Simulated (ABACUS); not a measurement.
**Single-point calculation at one volume of an equation of state of BN (part 1 of 2)**

The run: single-point calculation at one volume of an equation of state of BN (P6₃/mmc, 4 atoms in the cell). Method and program: Kohn-Sham DFT of a periodic cell, PBE, PseudoDojo NC SR 0.4.1 PBE standard, no spin polarisation (ABACUS 3.10.1).

The structure derives from an entry of the Crystallography Open Database. It belongs to a series of runs on one base structure; here: volume scaled by 1.06.

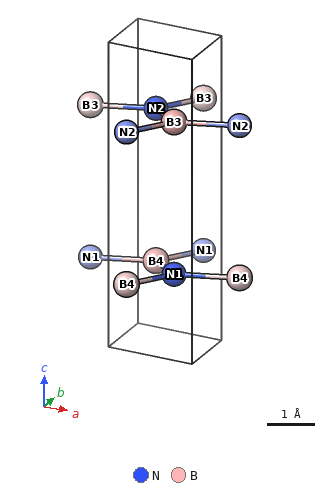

The structure as given in the input (ball-and-stick view of the cell of the calculation, seen slightly off an axis; neighbours outside the cell are drawn fainter; atoms are numbered from 1 in the order of the input). An atom can appear more than once, as a periodic image. Near neighbours in the periodic cell (some may lie outside the picture): N has 3 B at 1.47 Å; B has 3 N at 1.47 Å.

## The input
```
INPUT_PARAMETERS
suffix              BN
calculation         scf
basis_type          lcao
pseudo_dir          ./
orbital_dir         ./
symmetry            1
dft_functional      pbe
ecutwfc             100
pseudo_rcut         7
nspin               1
nbands              12
ks_solver           genelpa
smearing_method     fd
smearing_sigma      0.00367493
scf_thr             1e-07
scf_nmax            100
mixing_type         broyden
mixing_beta         0.7
cal_force           1
cal_stress          1
out_mul             1
```

## File STRU
```
ATOMIC_SPECIES
N 14.0070 N.upf
B 10.8100 B.upf

NUMERICAL_ORBITAL
N_confined-atom_6au_1s1p.orb
B_confined-atom_7au_1s1p.orb

LATTICE_CONSTANT
4.8135813202

LATTICE_VECTORS
1.0000000000 0.0000000000 0.0000000000
-0.5000000000 0.8660254038 0.0000000000
0.0000000000 0.0000000000 2.6561499295

ATOMIC_POSITIONS
Cartesian

N
0.0
2
0.5000000001 0.2886751346 0.6640374824 1 1 1
0.0000000000 0.5773502692 1.9921124471 1 1 1

B
0.0
2
0.5000000001 0.2886751346 1.9921124471 1 1 1
0.0000000000 0.5773502692 0.6640374824 1 1 1
```

## File KPT
```
K_POINTS
0
Gamma
8 8 3 0 0 0
```

Machine: 4 threads of Intel Xeon (Granite Rapids), 32 GiB of memory available, shared host.

Launch command:
```bash
OMP_NUM_THREADS=1 mpirun -np 4 abacus > log
```

## The program's output
```
ABACUS v3.10.1

               Atomic-orbital Based Ab-initio Computation at UStc

 ------------------------------------------------------------------------------------

 READING GENERAL INFORMATION
                           global_out_dir = OUT.BN/
                           global_in_card = INPUT
                               pseudo_dir = ./
                              orbital_dir = ./
                                    DSIZE = 4
                                    GSIZE = 1

 READING UNITCELL INFORMATION
                                    ntype = 2
                  lattice constant (Bohr) = 4.81358
              lattice constant (Angstrom) = 2.54724

 READING ATOM TYPE 1
                               atom label = N
                      L=0, number of zeta = 1
                      L=1, number of zeta = 1
             number of atom for this type = 2

 READING ATOM TYPE 2
                               atom label = B
                      L=0, number of zeta = 1
                      L=1, number of zeta = 1
             number of atom for this type = 2

                        TOTAL ATOM NUMBER = 4
CARTESIAN COORDINATES ( UNIT =       4.813581320200 Bohr ).
    atom                   x                   y                   z     mag                  vx                  vy                  vz
tauc_N1            0.5000000001        0.2886751346        0.6640374824  0.0000        0.0000000000        0.0000000000        0.0000000000
tauc_N2            0.0000000000        0.5773502692        1.9921124471  0.0000        0.0000000000        0.0000000000        0.0000000000
tauc_B1            0.5000000001        0.2886751346        1.9921124471  0.0000        0.0000000000        0.0000000000        0.0000000000
tauc_B2            0.0000000000        0.5773502692        0.6640374824  0.0000        0.0000000000        0.0000000000        0.0000000000

                          Volume (Bohr^3) = 256.56
                             Volume (A^3) = 38.0182

 Lattice vectors: (Cartesian coordinate: in unit of a_0)
                   +1                  +0                  +0
                 -0.5           +0.866025                  +0
                   +0                  +0            +2.65615
 Reciprocal vectors: (Cartesian coordinate: in unit of 2 pi/a_0)
                   +1            +0.57735                  -0
                   -0             +1.1547                  -0
                   +0                  -0           +0.376485
 The esolver type has been set to : ksdft_lcao

                PAO radial cut off (Bohr) = 7

 Read in pseudopotential file is N.upf
                     pseudopotential type = NC
          exchange-correlation functional = PBE
                 nonlocal core correction = 1
                        valence electrons = 5
                                     lmax = 1
                           number of zeta = 2
                     number of projectors = 4
                           L of projector = 0
                           L of projector = 0
                           L of projector = 1
                           L of projector = 1
                PAO radial cut off (Bohr) = 7

 Read in pseudopotential file is B.upf
                     pseudopotential type = NC
          exchange-correlation functional = PBE
                 nonlocal core correction = 1
                        valence electrons = 3
                                     lmax = 1
                           number of zeta = 2
                     number of projectors = 4
                           L of projector = 0
                           L of projector = 0
                           L of projector = 1
                           L of projector = 1
     initial pseudo atomic orbital number = 16

 SETUP THE ELECTRONS NUMBER
             electron number of element N = 5
       total electron number of element N = 10
             electron number of element B = 3
       total electron number of element B = 6
            AUTOSET number of electrons:  = 16
                           occupied bands = 8
                                   NLOCAL = 16
                                   NBANDS = 12
                                   NBANDS = 12
                                   NLOCAL = 16

 SETUP THE PLANE WAVE BASIS
 energy cutoff for charge/potential (unit:Ry) = 400
            fft grid for charge/potential = [ 32, 32, 81 ]
                        fft grid division = [ 4, 4, 3 ]
        big fft grid for charge/potential = [ 8, 8, 27 ]
                                     nbxx = 448
                                     nrxx = 21504

 SETUP PLANE WAVES FOR CHARGE/POTENTIAL
                    number of plane waves = 34821
                         number of sticks = 649

 PARALLEL PW FOR CHARGE/POTENTIAL
     PROC   COLUMNS(POT)             PW
        1            163           8709
        2            162           8704
        3            162           8702
        4            162           8706
 --------------- sum -------------------
        4            649          34821
                            number of |g| = 1685
                                  max |g| = 234.609
                                  min |g| = 0

----------- Double Check Mixing Parameters Begin ------------
mixing_type: broyden
mixing_beta: 0.7
mixing_gg0: 1
mixing_gg0_min: 0.1
mixing_ndim: 8
----------- Double Check Mixing Parameters End ------------

 LATTICE VECTORS: (CARTESIAN COORDINATE: IN UNIT OF A0)
                   +1                  +0                  +0
                 -0.5           +0.866025                  +0
                   +0                  +0            +2.65615
                       right hand lattice = 1
                                   NORM_A = 1
                                   NORM_B = 1
                                   NORM_C = 2.65615
                           ALPHA (DEGREE) = 90
                           BETA  (DEGREE) = 90
                           GAMMA (DEGREE) = 120

 The lattice vectors have been changed (STRU_SIMPLE.cif)

(for optimal symmetric configuration:)
                             BRAVAIS TYPE = 4
                     BRAVAIS LATTICE NAME = 04. Hexagonal cell
                                    ibrav = 4
                                    IBRAV = 4
                                  BRAVAIS = HEXAGONAL CELL
                       LATTICE CONSTANT A = 1
                                C/A RATIO = 2.65615
Original cell was already a primitive cell.
                        ROTATION MATRICES = 24
              PURE POINT GROUP OPERATIONS = 12
                   SPACE GROUP OPERATIONS = 24
                                       C2 = 3
                                       C3 = 2
                                       C4 = 0
                                       C6 = 0
                                       S1 = 3
                                       S3 = 0
                                       S4 = 0
                                       S6 = 2
                              POINT GROUP = D_3d
                                       C2 = 7
                                       C3 = 2
                                       C4 = 0
                                       C6 = 2
                                       S1 = 7
                                       S3 = 2
                                       S4 = 0
                                       S6 = 2
               POINT GROUP IN SPACE GROUP = D_6h

 SETUP K-POINTS
                                    nspin = 1
                   Input type of k points = Monkhorst-Pack(Gamma)
                                   nkstot = 192
                       right hand lattice = 1
(for reciprocal lattice: )
                             BRAVAIS TYPE = 4
                     BRAVAIS LATTICE NAME = 04. Hexagonal cell
                                    ibrav = 4
                       right hand lattice = 1
(for k-lattice: )
                             BRAVAIS TYPE = 4
                     BRAVAIS LATTICE NAME = 04. Hexagonal cell
                                    ibrav = 4
                       right hand lattice = 1
                        ROTATION MATRICES = 24
                               nkstot_ibz = 20
K-POINTS REDUCTION ACCORDING TO SYMMETRY
     IBZ    DIRECT_X    DIRECT_Y    DIRECT_Z  WEIGHT  ibz2bz
       1  0.00000000  0.00000000  0.00000000  0.0052       0
       2 -0.12500000  0.12500000  0.00000000  0.0312       1
       3 -0.25000000  0.25000000  0.00000000  0.0312       2
       4 -0.37500000  0.37500000  0.00000000  0.0312       3
       5  0.50000000  0.50000000  0.00000000  0.0156       4
       6 -0.12500000  0.25000000  0.00000000  0.0312       9
       7 -0.25000000  0.37500000  0.00000000  0.0625      10
       8  0.50000000  0.37500000  0.00000000  0.0625      11
       9  0.50000000  0.25000000  0.00000000  0.0312      18
      10  0.37500000  0.37500000  0.00000000  0.0312      19
      11  0.00000000  0.00000000  0.33333333  0.0104      64
      12 -0.12500000  0.12500000  0.33333333  0.0625      65
      13 -0.25000000  0.25000000  0.33333333  0.0625      66
      14 -0.37500000  0.37500000  0.33333333  0.0625      67
      15  0.50000000  0.50000000  0.33333333  0.0312      68
      16 -0.12500000  0.25000000  0.33333333  0.0625      73
      17 -0.25000000  0.37500000  0.33333333  0.1250      74
      18  0.50000000  0.37500000  0.33333333  0.1250      75
      19  0.50000000  0.25000000  0.33333333  0.0625      82
      20  0.37500000  0.37500000  0.33333333  0.0625      83

                               nkstot now = 20
[... K-POINTS DIRECT COORDINATES: 20 rows ...]

           k-point number in this process = 20
       minimum distributed K point number = 20
[... stars of the k points ...]

[... K-POINTS CARTESIAN COORDINATES: 20 rows ...]

[... K-POINTS DIRECT COORDINATES: 20 rows ...]

 SETUP PLANE WAVES FOR WAVE FUNCTIONS
     energy cutoff for wavefunc (unit:Ry) = 100
              fft grid for wave functions = [ 32, 32, 81 ]
                    number of plane waves = 6293
                         number of sticks = 199

 PARALLEL PW FOR WAVE FUNCTIONS
     PROC   COLUMNS(POT)             PW
        1             50           1576
        2             50           1574
        3             50           1578
        4             49           1565
 --------------- sum -------------------
        4            199           6293

 SET NONLOCAL PSEUDOPOTENTIAL PROJECTORS
 SET NONLOCAL PSEUDOPOTENTIAL PROJECTORS
 max number of nonlocal projetors among all species is 4

 -------------------------------------------
 SELF-CONSISTENT
 -------------------------------------------

 SETUP SEARCHING RADIUS FOR PROGRAM TO SEARCH ADJACENT ATOMS
                  longest orb rcut (Bohr) = 7
   longest nonlocal projector rcut (Bohr) = 1.38
                     search radius (Bohr) = 16.8
              searching radius is (Bohr)) = 16.8
         searching radius unit is (Bohr)) = 4.81
                         PeriodicBoundary = 1
                        Radius(unit:lat0) = 3.48
                                   glayer = [ 6, 6, 3 ]
                             glayer_minus = [ 5, 5, 2 ]

Find the coordinate range of the input atom(unit:lat0).
                                  min_tau = [ -7.5, -4.04, -4.65 ]
                                  max_tau = [ 8, 4.91, 7.3 ]
                                BoxNumber = [ 11, 11, 5 ]

 SETUP EXTENDED REAL SPACE GRID FOR GRID INTEGRATION
                          real space grid = [ 32, 32, 81 ]
                 big cell numbers in grid = [ 8, 8, 27 ]
             meshcell numbers in big cell = [ 4, 4, 3 ]
                        extended fft grid = [ 14, 14, 15 ]
                dimension of extened grid = [ 37, 37, 58 ]
                            UnitCellTotal = 75
              Atom number in sub-FFT-grid = 4
    Local orbitals number in sub-FFT-grid = 16
                                ParaV.nnr = 3008
                                 init_chg = atomic

 LCAO ALGORITHM --------------- ION=   1  ELEC=   1--------------------------------

 Density error is 0.175743415859
----------------------------------------------------------
     Energy           Rydberg                 eV
```
